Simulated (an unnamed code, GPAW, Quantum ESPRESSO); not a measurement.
# Bilayer T-ZrS2: surface electronic structure

Aim: the bands that angle-resolved photoemission would see on bilayer T-ZrS2, and the vacuum level.

Main program and level: unnamed code, Quantum ESPRESSO 7.5 and GPAW 26.7.0; DFT, PBEsol, plane-wave PAW, default files, scalar-relativistic, in the first sound run; inputs show where later runs differ.

## Step 1: The starting structure

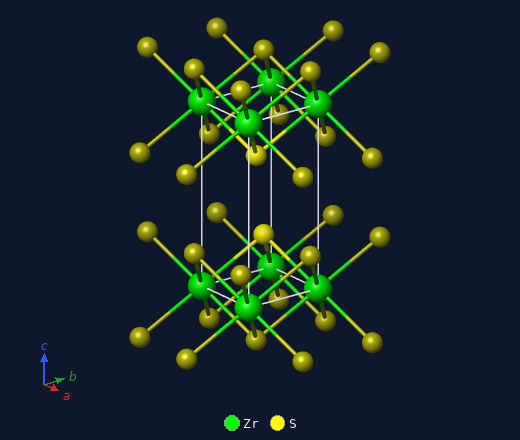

The starting structure, seen slightly off an axis (zirconium green, sulfur yellow). Some periodic images of atoms are drawn too.

Coordinates:

```cif
data_structure
_symmetry_space_group_name_H-M 'P 1'
_symmetry_Int_Tables_number 1
_cell_length_a 3.6300
_cell_length_b 3.6300
_cell_length_c 5.8500
_cell_angle_alpha 90.000
_cell_angle_beta 90.000
_cell_angle_gamma 120.000
_cell_volume 66.76
loop_
_atom_site_label
_atom_site_type_symbol
_atom_site_fract_x
_atom_site_fract_y
_atom_site_fract_z
_atom_site_occupancy
Zr1 Zr 0.00000 0.00000 0.00000 1
S2 S 0.66667 0.33333 0.75080 1
S3 S 0.33333 0.66667 0.24920 1
```

## Step 2: The crystal that the slab is cut from

The crystal itself, as given and without relaxation, is the reference for what the surface changes.

File input.yaml:

```yaml
crystal:
  lattice:
    - [3.6299990406, 0.0, 0.0]
    - [-1.8149995203, 3.1436713848, 0.0]
    - [0.0, 0.0, 5.85]
  atoms:
    - { symbol: Zr, position: [0.0, 0.0, 0.0] }
    - { symbol: S, position: [0.6666666667, 0.3333333333, 0.7508] }
    - { symbol: S, position: [0.3333333333, 0.6666666667, 0.2492] }
kpoints:
  mp_grid: { grid: [12, 12, 6] }
scf:
  occupations: { method: fermi_dirac, width: 0.02 }
  n_extra_bands: 12
hamiltonian:
  xc: pbesol
  pseudopotentials: { kind: paw }
output:
  forces: true
  stress: true
  efg: { contact_densities: true }
  dos:
    projected: true
    de: 0.05
    e_range: [-30, 12]
    nscf_kmesh: { grid: [12, 12, 8] }
```

The run is started by

```sh
dft run input.yaml --threads 8 --pin off --max-ram 14336MiB --backend cpu --events-out ev --progress --plain --runs-dir out
```

Numbers of over 12 decimals in the logs are rounded to 6 here.

Output:

```text
scf.n_extra_bands = 12 over 12 filled bands (N_el = 24.0): the run solves 24 bands
Zr: output.efg is read without spin–orbit coupling, which moves field gradients at and beside such atoms by some per cent and up to a factor of two; PAW files take it under magnetization.noncollinear and magnetization.spin_orbit
Engine: dft, x86_64-unknown-linux-gnu
Pseudopotentials: kind: paw
Pseudopotential: Zr, paw, valence charge 12, recommended cutoff 420 eV (normal), Zr.paw
Pseudopotential: S, paw, valence charge 6, recommended cutoff 420 eV (normal), S.paw
Functional definition: PBEsol
  exchange = pbesol_x
  correlation = pbesol_c
Crystal: 3 atoms, lattice volume = 66.757 Å³
Basis set: ecut = 420 eV, 1303 PW (Γ), exchange–correlation on 50×50×80 points (8 copies of the dense FFT grid, shifted against one another)
Bands: 24, of which v1, the nominal top of the filled ones, is band 12 counted from 1 (11 counted from 0)
Symmetry: 12 space group operations
Space group: P-3m1 (ITA 164), of the structure as read, at distance tolerance 4.1e-5 Å
k-points: 100 of 864
Non-local potential: Zr, projectors of the file, l = 0: 3, l = 1: 2, l = 2: 2, l = 3: 2
Non-local potential: S, projectors of the file, l = 0: 2, l = 1: 2, l = 2: 2
PAW form: soft (Blöchl's): semilocal exchange-correlation on the pseudo side does not see the compensation charge
PAW frozen core: Zr, regenerated for the run's functional, and the local potential with it (the file was generated under x = pbe(κ = 0.804, μ = 0.219515), c = pbe(β = 0.066725))
PAW frozen core: S, regenerated for the run's functional, and the local potential with it (the file was generated under x = pbe(κ = 0.804, μ = 0.219515), c = pbe(β = 0.066725))
PAW one-centre angular grid: Zr, 590 points (default); XC on 64 Gauss nodes
PAW one-centre angular grid: S, 110 points (default); XC on 64 Gauss nodes
Initial density: superposition of atomic densities (neutral atoms: chi_scale 0, normalization atom), corrected by the library's trained network
Initial wavefunctions: pseudopotential atomic-orbital guess
Functional: x = pbesol(κ = 0.804, μ = 0.123457), c = pbesol(β = 0.046)
SCF iter   1: F=—  HF=-5903.163451 eV  |F-HF|=—  |Δ(HF+E_count)|=         —  Δρ=5.43e-3  dr2=4.23e-2  ethr=1.77e-3  ⟨swp⟩=6.3  Hψ=12296  notcnv=0  defer=77
preconditioner: auto → Resta (q_TF=auto, 2.301 Å⁻¹)  ε∞=3.3  [insulator: Δε(μ)=0.637 eV  Ē_g=11.927 eV  σ=0.020 eV  W_gap=1.00  n_scr=22 (ndim 8)  ℏωp=18.2 eV  f_vac=0.013  D(μ)=0.00/eV (n_scr^D=0)  ε∞_Penn≈3.3]
SCF iter   2: F=—  HF=-5903.155187 eV  |F-HF|=—  |Δ(HF+E_count)|=   8.26e-3  Δρ=1.75e-3  dr2=2.63e-3  ethr=1.76e-4  ⟨swp⟩=2.0  Hψ=3705  notcnv=0  defer=619
SCF iter   3: F=—  HF=-5903.154871 eV  |F-HF|=—  |Δ(HF+E_count)|=   3.16e-4  Δρ=9.90e-4  dr2=6.48e-4  ethr=1.10e-5  ⟨swp⟩=2.8  Hψ=3153  notcnv=0  defer=619
SCF iter   4: F=—  HF=-5903.154894 eV  |F-HF|=—  |Δ(HF+E_count)|=   2.28e-5  Δρ=3.33e-4  dr2=8.00e-5  ethr=2.70e-6  ⟨swp⟩=2.0  Hψ=2569  notcnv=0  defer=619
SCF iter   5: F=—  HF=-5903.154952 eV  |F-HF|=—  |Δ(HF+E_count)|=   5.76e-5  Δρ=5.22e-5  dr2=2.34e-6  ethr=3.34e-7  ⟨swp⟩=2.9  Hψ=3006  notcnv=0  defer=619
SCF iter   6: F=-5903.154953 eV  HF=-5903.154953 eV  |F-HF|=2.91e-8  |Δ(HF+E_count)|=   1.19e-6  Δρ=6.38e-6  dr2=3.61e-8  ethr=4.17e-10  ⟨swp⟩=8.2  Hψ=12519  notcnv=0
SCF 1 converged in 6 iterations: F = -5903.154953 eV  dr2 = 3.61e-8
  greatest PAW one-centre occupation: 0.996 electrons in one spin orbital (limit 2), on the Zr atom at site 0 (counted from 0), in its partial waves of l = 0
NSCF: frozen V_eff on 131 k-points
SCF converged after 6 iterations
Free energy (F): -5903.154953 eV
Harris-Foulkes:  -5903.154953 eV  (|F-HF|=2.91e-8)
Internal energy: -5903.154953 eV  (E = F + TS)
E sigma→0 (E₀):  -5903.154953 eV
Fermi energy:    7.673548 eV
--- Per-component energies (eV) ---
  E_band       = -160.437833
  E_kinetic    = 546.612162
  E_local      = -1280.493074  (includes V_loc(G=0)·N_el)
  E_nonlocal   = 136.705096
  E_hartree    = 446.691667
  E_xc         = -353.517688
  E_vxc        = -366.065858  (∫ρ·V_xc dr)
  E_paw        = -4067.730162  (= ΣΔE_a)
  E_vpaw       = -90.584216  (= ΣTr[D̂ρ^β])
  E_aug_tail   = 0.000025  (compensation charges beyond the density's cutoff)
  E_ewald      = -1331.712599
  E_core_change = 0.289619  (= ΣΔE_core)
  E_smearing   = -0.000000  (= −TS)
  E_closure    = -0.000000  (closes the sum)
  Σ components = -5903.154953   (vs F -5903.154953, Δ=0.00e0)
--- Forces (eV/Å), atoms counted from 1 ---
  atom   1  Zr    -0.00000000    -0.00000000     0.00000000
  atom   2  S      0.00000000     0.00000000     0.07419613
  atom   3  S      0.00000000    -0.00000000    -0.07419613
  max |Σ_I F_I| component: 1.39e-17 eV/Å
--- Stress (GPa, compression-positive) ---
       -0.405196       0.000000      -0.000000
       -0.000000      -0.405196      -0.000000
       -0.000000      -0.000000      -0.350714
  P = ⅓ Tr σ = -0.3870 GPa (-3.870 kbar)
--- PAW observables at the nuclei: V_zz in 10²¹ V/m², potentials from the cell's mean, atoms counted from 1 ---
  atom   1  Zr V_zz =    -1.524996   η = 0.0000   by run symmetry: allowed
            electrostatic potential = -5920.748668 V   contact ρ = 489714.904256 e/Å³
  atom   2  S  V_zz =    +0.119330   η = 0.0000   by run symmetry: allowed
            electrostatic potential = -1634.286999 V   contact ρ = 19701.343136 e/Å³
  atom   3  S  V_zz =    +0.119330   η = 0.0000   by run symmetry: allowed
            electrostatic potential = -1634.286999 V   contact ρ = 19701.343136 e/Å³
--- Band table (eV; the first three rows and the last of 100) ---
  k-point 0: bands = [... 8 lower, 4.4491, 7.1962, 7.1962, 7.2909, 8.7905, 8.7905, 9.4920, 12.1489, ... 8 higher]
  k-point 1: bands = [... 8 lower, 4.4600, 6.8122, 7.1560, 7.1560, 8.7805, 8.7805, 9.6710, 12.2519, ... 8 higher]
  k-point 2: bands = [... 8 lower, 4.4823, 5.8947, 7.0774, 7.0774, 8.7599, 8.7599, 9.8647, 12.4694, ... 8 higher]
  k-point 99: bands = [... 8 lower, 4.1214, 5.1394, 5.3958, 5.3958, 9.6048, 10.0792, 10.0792, 12.9519, ... 8 higher]
```

Run time: 2.9 s. Hardware: 8 threads of AMD EPYC 9B14 (Zen 4), shared host; peak memory 0.6 GiB; 11 s of CPU time.

This step gave:

* free energy: -5903.1550 eV
* Fermi energy: 7.674 eV
* symmetry operations: 12
* pressure: -0.3870 GPa
* gap on the k-mesh: 0.7220 eV
* zero of energy: valence-band maximum
* share of occupied states in no projected shell: 0.0061 of the occupied states in the window

Recipe: projected DOS times atomic cross section and asymmetry factor (unpolarised light, 54.7° from the beam), occupied states only, Fermi edge at 77 K, a Lorentzian width of 0.1 eV growing by 0.05 eV per eV of binding energy, and a resolution of 0.2 eV. Curves are cut 10 eV under the photon energy, above any shell that the free atom's threshold puts out of reach, or at the lower edge of the window: 10.4 eV at 21.2 eV, 28.6 eV at 40.8 eV, 28.6 eV at 100 eV, 28.6 eV at 1486.7 eV and 28.6 eV at 8047.8 eV. Matrix elements of the solid and inelastic losses aren't modelled, nor non-dipole terms, which matter above 3 keV.

Share of each shell in the spectrum's area (%), by photon energy:

| shell | 21.2 eV | 40.8 eV | 100 eV | 1486.7 eV | 8047.8 eV |
| --- | --- | --- | --- | --- | --- |
| Zr 5s | 0.0 | 0.2 | 0.4 | 0.6 | 1.7 |
| Zr 4p | 0.0 | 56.9 | 17.9 | 63.1 | 73.0 |
| Zr 4d | 57.7 | 22.6 | 4.0 | 7.7 | 1.6 |
| S 3s | 0.0 | 7.5 | 20.1 | 17.0 | 20.5 |
| S 3p | 42.2 | 12.7 | 57.5 | 11.5 | 3.0 |

Cross sections used, in Mb an electron:

| shell | 21.2 eV | 40.8 eV | 100 eV | 1486.7 eV | 8047.8 eV |
| --- | --- | --- | --- | --- | --- |
| Zr 5s | 0.033 | 0.038 | 0.016 | 2.2e-4 | 7.7e-6 |
| Zr 4p | - | 1.0 | 0.067 | 0.0024 | 3.5e-5 |
| Zr 4d | 5.5 | 0.79 | 0.029 | 5.6e-4 | 1.5e-6 |
| S 3s | - | 0.21 | 0.12 | 9.8e-4 | 1.5e-5 |
| S 3p | 1.1 | 0.14 | 0.13 | 2.5e-4 | 8.4e-7 |

## Step 3: Relaxing the atoms

System of this step: ZrS2. The cell holds 6 atoms: 4 S and 2 Zr. Cell: a = 3.630 Å, b = 3.630 Å, c = 23.766 Å, α = 90.0°, β = 90.0°, γ = 120.0°. It derives from ZrS2. How the cell was made: sheets cut from a layered crystal; 2 sheets. Regions: L1, 1 atom (1 S); L2, 1 atom (1 Zr); L3, 1 atom (1 S); rest, 3 atoms (2 S and 1 Zr). Vacuum lies along c.

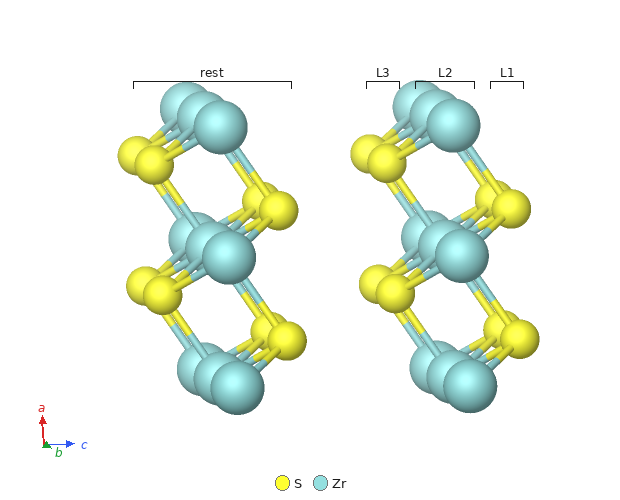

The cell of this step (sulfur yellow, zirconium light teal). 2×2×1 cells are drawn. Some periodic images of atoms are drawn too.

Levels and vacuum steps follow bond lengths, so the atoms are relaxed first. A dispersion term is on, which sets the spacing of the sheets.

File input.yaml:

```yaml
crystal:
  lattice:
    - [3.629999041, 0.0, 0.0]
    - [-1.81499952, 3.143671385, 0.0]
    - [0.0, 0.0, 23.76564]
  atoms:
    - { symbol: S, position: [0.333333333, 0.666666667, 0.684418345] }
    - { symbol: Zr, position: [0.0, 0.0, 0.623076845] }
    - { symbol: S, position: [0.666666667, 0.333333333, 0.561735346] }
    - { symbol: S, position: [0.333333333, 0.666666667, 0.438264654] }
    - { symbol: Zr, position: [0.0, 0.0, 0.376923155] }
    - { symbol: S, position: [0.666666667, 0.333333333, 0.315581655] }
kpoints:
  mp_grid: { grid: [6, 6, 1] }
scf:
  occupations: { method: fermi_dirac, width: 0.02 }
  n_extra_bands: 8
hamiltonian:
  xc: pbesol
  pseudopotentials: { kind: paw }
  dispersion: d3bj
output:
  forces: true
  write_potential: true
  volumetric_format: []
relax:
  f_tol: 0.03
  max_steps: 45
```

Output:

```text
[...]
Crystal: 6 atoms, lattice volume = 271.202 Å³
Basis set: ecut = 420 eV, 5215 PW (Γ), exchange–correlation on 50×50×320 points (8 copies of the dense FFT grid, shifted against one another)
Bands: 32, of which v1, the nominal top of the filled ones, is band 24 counted from 1 (23 counted from 0)
Symmetry: 12 space group operations
[...]
k-points: 7 of 36
[...]
SCF iter   1: F=—  HF=-11807.803840 eV  |F-HF|=—  |Δ(HF+E_count)|=         —  Δρ=3.63e-3  dr2=8.73e-2  ethr=1.77e-3  ⟨swp⟩=8.0  Hψ=1095  notcnv=0
[...]
SCF iter   6: F=-11807.792750 eV  HF=-11807.792752 eV  |F-HF|=2.28e-6  |Δ(HF+E_count)|=   9.77e-6  Δρ=3.20e-5  dr2=5.30e-6  ethr=4.69e-8  ⟨swp⟩=12.0  Hψ=1936  notcnv=0
SCF 1 converged in 6 iterations: F = -11807.792750 eV  dr2 = 5.30e-6
  Residual-converged pass: ⟨swp⟩=1.0  Hψ=252  notcnv=0  max |occ|·‖R‖ = 7.0e-9 eV (tolerance 1.0e-8 eV)  dr2=5.30e-6  dr2_onsite=7.93e-8  max |Δocc| = 6.4e-20
[...]
relax step   1: F+E_penalty+E_count = -11807.79274972 eV  Δ(F+E_penalty+E_count) = +0.000e0 eV  max|allowed force component| = 1.614e-1 eV/Å  Δτ_max = 0.0000 Å  (6 SCF iters, dr2 threshold 2.25e-5 eV, accepted)
[...]
iter 1 solved again at ethr=7.70e-4 eV; its pass at ethr=3.10e-3 eV (dr2=3.70e-1 eV) is discarded
[...]
SCF iter   7: F=-11807.823643 eV  HF=-11807.823643 eV  |F-HF|=3.73e-8  |Δ(HF+E_count)|=   5.25e-6  Δρ=8.24e-6  dr2=6.26e-7  ethr=3.39e-9  ⟨swp⟩=11.7  Hψ=1770  notcnv=0
SCF 2 converged in 7 iterations: F = -11807.823643 eV  dr2 = 6.26e-7
relax step   2: F+E_penalty+E_count = -11807.82364264 eV  Δ(F+E_penalty+E_count) = -3.089e-2 eV  max|allowed force component| = 5.142e-2 eV/Å  Δτ_max = 0.1944 Å  (7 SCF iters, dr2 threshold 1.63e-6 eV, accepted)
SCF iter   1: F=—  HF=-11807.825860 eV  |F-HF|=—  |Δ(HF+E_count)|=         —  Δρ=1.61e-3  dr2=9.42e-3  ethr=1.87e-4  ⟨swp⟩=3.0  Hψ=537  notcnv=0  defer=16
[...]
SCF iter   7: F=-11807.824484 eV  HF=-11807.824484 eV  |F-HF|=5.33e-9  |Δ(HF+E_count)|=   1.20e-7  Δρ=1.58e-6  dr2=1.83e-8  ethr=2.08e-10  ⟨swp⟩=10.1  Hψ=1550  notcnv=0
SCF 3 converged in 7 iterations: F = -11807.824484 eV  dr2 = 1.83e-8
relax step   3: F+E_penalty+E_count = -11807.82448353 eV  Δ(F+E_penalty+E_count) = -8.409e-4 eV  max|allowed force component| = 1.590e-2 eV/Å  Δτ_max = 0.0314 Å  (7 SCF iters, accepted)
NSCF: frozen V_eff on 7 k-points
the band table was solved once a step of the walk had ended and its energy, with any forces and stress, was formed, with the checks that follow a solve (1275 applications of the Hamiltonian). They found nothing against the state; the energy, forces and stress were not computed again (output.eigenvalues in the input reference)
SCF converged after 7 iterations
Free energy (F): -11807.824484 eV
[...]
Internal energy: -11807.824484 eV  (E = F + TS)
E sigma→0 (E₀):  -11807.824484 eV
Fermi energy:    0.785158 eV
[...]
--- Forces (eV/Å), atoms counted from 1 ---
  atom   1  S      0.00000000    -0.00000000     0.00330693
  atom   2  Zr    -0.00000000     0.00000000    -0.00174185
  atom   3  S     -0.00000000     0.00000000    -0.01590249
  atom   4  S      0.00000000    -0.00000000     0.01590249
  atom   5  Zr     0.00000000    -0.00000000     0.00174185
  atom   6  S      0.00000000     0.00000000    -0.00330693
  max |Σ_I F_I| component: 2.76e-17 eV/Å
--- Band table (eV; the first three rows and the last of 7) ---
  k-point 0: bands = [... 20 lower, 0.1736, 0.1736, 0.3105, 0.3105, 1.8725, 1.8725, 1.9093, 1.9093, ... 4 higher]
  k-point 1: bands = [... 20 lower, -0.4482, -0.4169, -0.2713, 0.1705, 1.8741, 1.9187, 2.6619, 2.6702, ... 4 higher]
  k-point 2: bands = [... 20 lower, -0.8878, -0.8499, -0.6386, -0.2701, 1.4648, 1.5320, 3.4102, 3.4799, ... 4 higher]
  k-point 6: bands = [... 20 lower, -1.6018, -1.4869, -1.4869, -1.1298, 2.6035, 2.6931, 3.3239, 3.3239, ... 4 higher]
--- Relaxed structure (3 steps of the walk, 3 accepted, 0 SCFs on fresh bases) ---
  F+E_penalty+E_count = -11807.82448353 eV   max|allowed force component| = 1.590e-2 eV/Å
  atoms:
    - { symbol: S, position: [0.333333, 0.666667, 0.677561] }
    - { symbol: Zr, position: [0, 0, 0.616846] }
    - { symbol: S, position: [0.666667, 0.333333, 0.556129] }
    - { symbol: S, position: [0.333333, 0.666667, 0.443871] }
    - { symbol: Zr, position: [0, 0, 0.383154] }
    - { symbol: S, position: [0.666667, 0.333333, 0.322439] }
```

It took 1.6 s on 8 threads; peak memory 0.75 GiB; 9.5 s of CPU time.

Step by step:

| step | energy less that of the first step (eV) | largest force component (eV/Å) |
| --- | --- | --- |
| 1 | 0.0000 | 0.1614 |
| 2 | -0.0309 | 0.0514 |
| 3 | -0.0317 | 0.0159 |

Forces are held to the 12 operations that the run works with; a distortion that breaks them can't arise in this run.

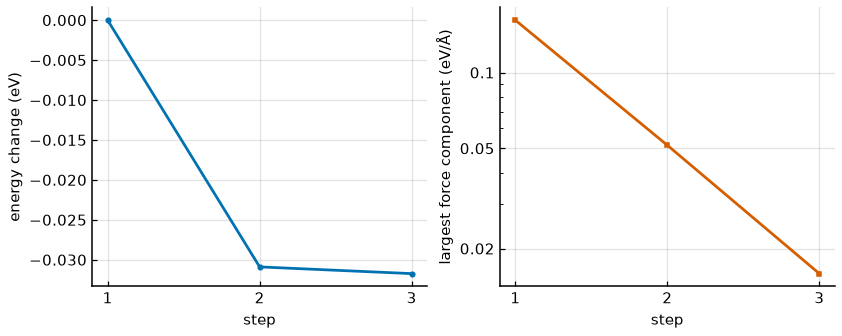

Energy and largest force along the relaxation.

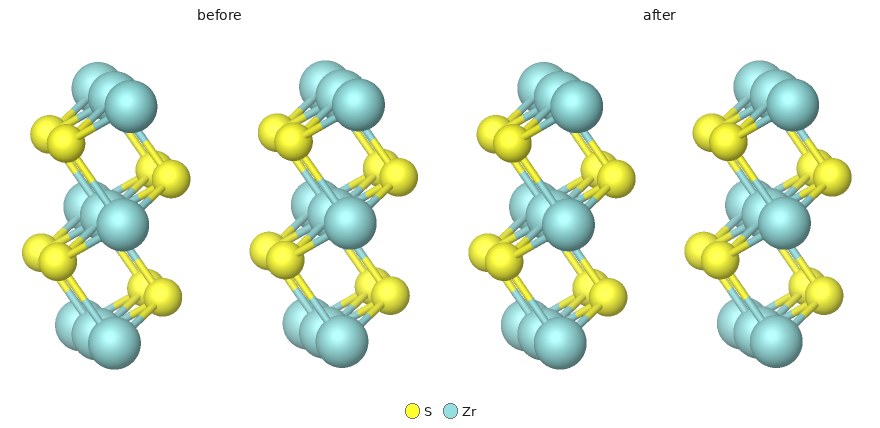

The structure before and after the relaxation, drawn at the same scale.

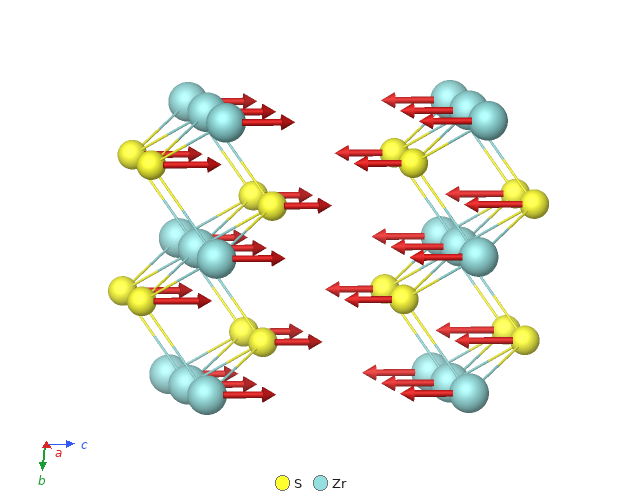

Displacements in the relaxation, exaggerated; the longest in the cell stands for 0.16 Å. 2×2×1 cells are drawn. Some periodic images of atoms are drawn too.

The atoms that moved most (Å):

| atom | dx | dy | dz | length |
| --- | --- | --- | --- | --- |
| S1 | 0.000 | 0.000 | -0.163 | 0.163 |
| S6 | 0.000 | 0.000 | 0.163 | 0.163 |
| Zr5 | 0.000 | 0.000 | 0.148 | 0.148 |
| Zr2 | 0.000 | 0.000 | -0.148 | 0.148 |
| S3 | 0.000 | 0.000 | -0.133 | 0.133 |
| S4 | 0.000 | 0.000 | 0.133 | 0.133 |

The relaxed structure:

```cif
data_structure
_symmetry_space_group_name_H-M 'P 1'
_symmetry_Int_Tables_number 1
_cell_length_a 3.6300
_cell_length_b 3.6300
_cell_length_c 23.7656
_cell_angle_alpha 90.000
_cell_angle_beta 90.000
_cell_angle_gamma 120.000
_cell_volume 271.20
loop_
_atom_site_label
_atom_site_type_symbol
_atom_site_fract_x
_atom_site_fract_y
_atom_site_fract_z
_atom_site_occupancy
S1 S 0.33333 0.66667 0.67756 1
Zr2 Zr 0.00000 0.00000 0.61685 1
S3 S 0.66667 0.33333 0.55613 1
S4 S 0.33333 0.66667 0.44387 1
Zr5 Zr 0.00000 0.00000 0.38315 1
S6 S 0.66667 0.33333 0.32244 1
```

A gap read on the k-mesh alone can miss the band edges.

Numbers from this step:

```
free energy                                                         : -11807.8245 eV
Fermi energy                                                        : 0.7852 eV
gap on the k-mesh                                                   : 0.9576 eV
ionisation potential, upper face                                    : 6.352 eV
upper vacuum level less the lowest empty level (Kohn–Sham affinity) : 5.394 eV
ionisation potential, lower face                                    : 6.352 eV
```

The relaxation ends 5.3 meV an atom lower, with a largest force component of 0.016 eV/Å.

(Part 1 of 8 ends here.)

[Logs are printed without paths, hosts, clocks, repeated set-up lines and the standing remarks that a program may print on its own settings, such as how far it seeks lower states.]

[Hosts, paths, dates, database ids (printed as entryN), source tags and the programs' standing remarks are cut or masked in the printed files.]

[Maps of the electrostatic potential energy from the unnamed code leave out the sawtooth potential of an applied field or a dipole correction, so their vacuum need not be flat; work functions include it.]
